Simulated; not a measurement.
# Screening in Bi2Te3 (Tellurobismuthite), part 2 of 2

Wanted: ε∞ of Bi2Te3 (Tellurobismuthite) from perturbation theory, a sum over states and the RPA step of G0W0, with cost.

Linear response on PBE, plane waves, PAW. Known limits of the many-body steps: not at the basis limit; model gap, bands may invert with spin-orbit coupling; mesh may overstate the screening; no spin-orbit coupling.

So far. Step 2 (Response to a homogeneous field): One over ε∞ averages 0.03, well under the quarter of exact exchange in PBE0, which by this rule of thumb may open the gap too far. Step 3 (Independent-particle spectrum): The sum gives ε∞ = 43.49 and 41.32 without local fields.

### 3. Independent-particle spectrum (continued)

Level of this step: independent-particle optics on PBE, plane waves, PAW.

The loss function has structure finer than the step of the table below, so its rows give means over 2.5 eV, whole bins alone (the curve runs from 0 to 25 eV). Peaks (eV: height): xx=yy 16.20: 4.36; zz 5.70: 0.851, 16.10: 4.28.

Independent particles, no local fields, Gaussian width 0.2 eV. Table of loss function by photon energy; means over each step:

| photon energy (eV) | xx=yy | zz |
| --- | --- | --- |
| 2.5 | 0.0231 | 0.0166 |
| 5.0 | 0.232 | 0.227 |
| 7.5 | 0.173 | 0.185 |
| 10.0 | 0.413 | 0.402 |
| 12.5 | 0.992 | 1.01 |
| 15.0 | 2.04 | 2.11 |
| 17.5 | 2.19 | 2.23 |
| 20.0 | 0.566 | 0.503 |
| 22.5 | 0.196 | 0.184 |

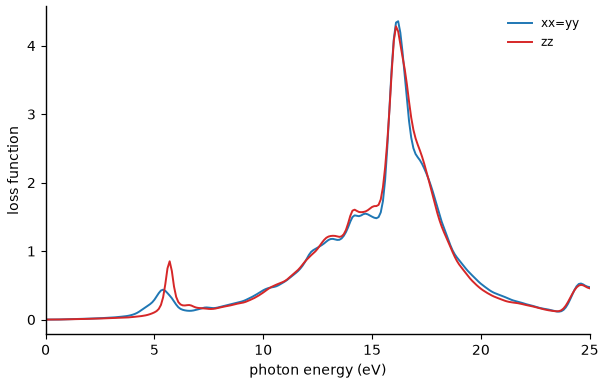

Loss function, plotted against photon energy.

Independent particles, no local fields, Gaussian width 0.2 eV. Table of ε₁ by photon energy:

| photon energy (eV) | xx=yy | zz |
| --- | --- | --- |
| 0.0 | 43.5 | 41.3 |
| 2.5 | -23.8 | -31.1 |
| 5.0 | -1.63 | -3.17 |
| 7.5 | -2.46 | -2.43 |
| 10.0 | -1.16 | -1.26 |
| 12.5 | -0.365 | -0.413 |
| 15.0 | -0.152 | -0.152 |
| 17.5 | 0.235 | 0.231 |
| 20.0 | 0.490 | 0.496 |
| 22.5 | 0.698 | 0.707 |
| 25.0 | 0.717 | 0.722 |

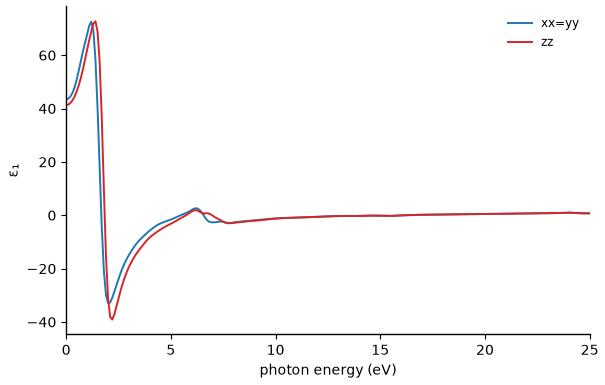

ε₁, plotted against photon energy.

### 4. RPA screening from the G0W0 run

Now the one-shot GW correction: screening in the RPA, then the self-energy of the levels asked for.

This step: G0W0 on PBE, plane waves, PAW.

input.yaml

```yaml
crystal:
  lattice:
    - [2.193, 1.2661291403, 10.1656666667]
    - [-2.193, 1.2661291403, 10.1656666667]
    - [0.0, -2.5322582807, 10.1656666667]
  atoms:
    - { symbol: Bi, position: [0.4, 0.4, 0.4] }
    - { symbol: Bi, position: [0.6, 0.6, 0.6] }
    - { symbol: Te, position: [0.0, 0.0, 0.0] }
    - { symbol: Te, position: [0.2095, 0.2095, 0.2095] }
    - { symbol: Te, position: [0.7905, 0.7905, 0.7905] }
kpoints:
  mp_grid: { grid: [4, 4, 4] }
hamiltonian:
  xc: pbe
scf:
  occupations: { method: fixed }
gw:
  n_empty_bands: 1087
  ecut_chi: 200.0
  qp_bands: [v2, c2]
  qp_kpoints: band_edges
  screening: { model: contour_deformation }
```

Started as:

```bash
> dft run input.yaml --threads 3 --pin off --max-ram 92160MiB --backend cuda --events-out ev --progress --plain --runs-dir out --devices 1 --max-vram 13GiB  # rebuilt from the run's record
```

Numbers of over 12 decimals in the logs are rounded to 6 here.

The log of the run:

```text
GPUs: using 1 of 1 available (devices: 1).
[...]
GPU FFT provider: cuFFT
GPU libraries: cuBLAS 13.8.2, cuFFT 12.4.0, cuSOLVER 12.3.4
Crystal: 5 atoms, lattice volume = 169.357 Å³
Basis set: ecut = 420 eV, 3345 PW (Γ)
Bands: 47, of which v1, the nominal top of the filled ones, is band 39 counted from 1 (38 counted from 0)
Symmetry: 12 space group operations
[...]
k-points: 13 of 64
[...]
2    41     10.3731    -9.9764    -3.1687   -12.9172  0.7565    10.1460    10.1452  root
[...]
12    38      8.1598   -15.2913     1.1743   -13.6238  0.7278     7.6568     7.6666  root
    12    39      8.8749   -14.5522     0.1158   -14.0205  0.7474     8.4508     8.4589  root
    12    40     10.1603   -10.2181    -3.2724   -13.2340  0.7493     9.9048     9.9038  root
    12    41     10.4495   -10.2434    -3.3257   -13.3376  0.7443    10.2186    10.2180  root
[key lines of the parts left out:]
SCF converged after 7 iterations
Free energy (F): -45734.111013 eV
Fermi energy:    9.314846 eV
```

Wall time 2.2 min (1 × NVIDIA H100 80GB HBM3 (shared by 6 runs) with 3 threads of AMD EPYC 7R13 (Zen 3), shared host); peak memory 4.5 GiB; 3.8 min of CPU time.

This step gave:

* bands summed: 1126
* RPA ε∞ on this mesh (eigenvalues): 47.39, 47.39, 54.40
* plane waves in the screening matrix: 1073
* G0W0 gap on the mesh: 0.5218 eV
* k of the valence top: 0, 0, 0
* k of the conduction bottom: 0, 0, 0
* starting gap on the mesh: 0.2971 eV
* least direct G0W0 gap on the computed points: 0.5218 eV

The gap on the mesh goes from 0.30 eV to 0.52 eV, a correction of +0.22 eV. Between the two edge states, bare exchange in place of the xc potential would open the gap by 3.07 eV, and correlation takes back 2.84 eV.

Mean over the mesh in bins of 0.25 1/Å. Static inverse dielectric function, diagonal against length of q+G:

| length of q+G (Å⁻¹) | static inverse dielectric function, diagonal |
| --- | --- |
| 0.23 | 0.0534 |
| 1.04 | 0.311 |
| 1.76 | 0.552 |
| 2.52 | 0.726 |
| 3.26 | 0.836 |
| 4.25 | 0.929 |
| 5.00 | 0.959 |
| 5.76 | 0.975 |
| 6.50 | 0.985 |
| 7.19 | 0.991 |

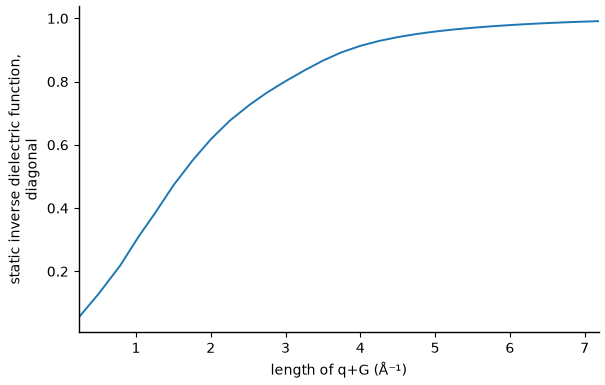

Static inverse dielectric function, diagonal, plotted against length of q+G.

### 5. The values together

Times are wall times on 1 × NVIDIA H100 80GB HBM3 (shared by 6 runs) with 3 threads of AMD EPYC 7R13 (Zen 3), shared host, good to a factor of about two.

| method | mesh | ε∞, low | middle | high | mean | time |
| --- | --- | --- | --- | --- | --- | --- |
| perturbation theory (local fields and xc kernel) | 6×6×6 (response on 1728 points) | 33.58 | 41.74 | 41.74 | 39.02 | 2.2 min |
| sum over states (no local fields) | 6×6×6 | 41.32 | 43.49 | 43.49 | 42.77 | 5.5 min |
| RPA with local fields, on the GW mesh | 4×4×4 | 47.39 | 47.39 | 54.40 | 49.72 | 2.2 min |

### 6. Summary of results

```yaml
perturbation_theory_local_fields_and_xc_kernel: 33.58, 41.74, 41.74
sum_over_states_no_local_fields: 41.32, 43.49, 43.49
rpa_with_local_fields_on_the_gw_mesh: 47.39, 47.39, 54.40
```

In words: Mean Born effective charge: Bi1 6.72, Te3 -6.46, Te4 -3.49 e. The ε₂ (xx=yy) has its highest peak at 1.6 eV. The loss function (xx=yy) has its highest peak at 16.2 eV. The sum without local fields gives 42.77 in the mean against 39.02 by perturbation theory; local fields lower ε∞ and the xc kernel gives part of it back, though the sum also carries the error of its own mesh. The RPA values on the 4×4×4 mesh average 1.27 times those of perturbation theory (means 49.72 and 39.02, which can hide unlike anisotropies). Without the xc kernel RPA should lie a little lower; it lies higher here. Perturbation theory sums its response on a denser mesh of its own, so the coarser sum of the GW run is the likely cause. Ions are clamped, so the lattice part of the static constant is not in these numbers.

[Paths, hosts, dates, memory and timing lines, banners, echoed tables and standing remarks are left out of the program output.]

[Logs are printed without paths, hosts, clocks, repeated set-up lines and the standing remarks that a program may print on its own settings, such as how far it seeks lower states.]

[Runs of the session that timed out or met a known fault of the program may be left out.]

[Cells called generated may have been cut or substituted from an entry of the Crystallography Open Database or the Materials Project.]

[Hosts, paths, dates, database ids (printed as entryN), source tags and the programs' standing remarks are cut or masked in the printed files.]
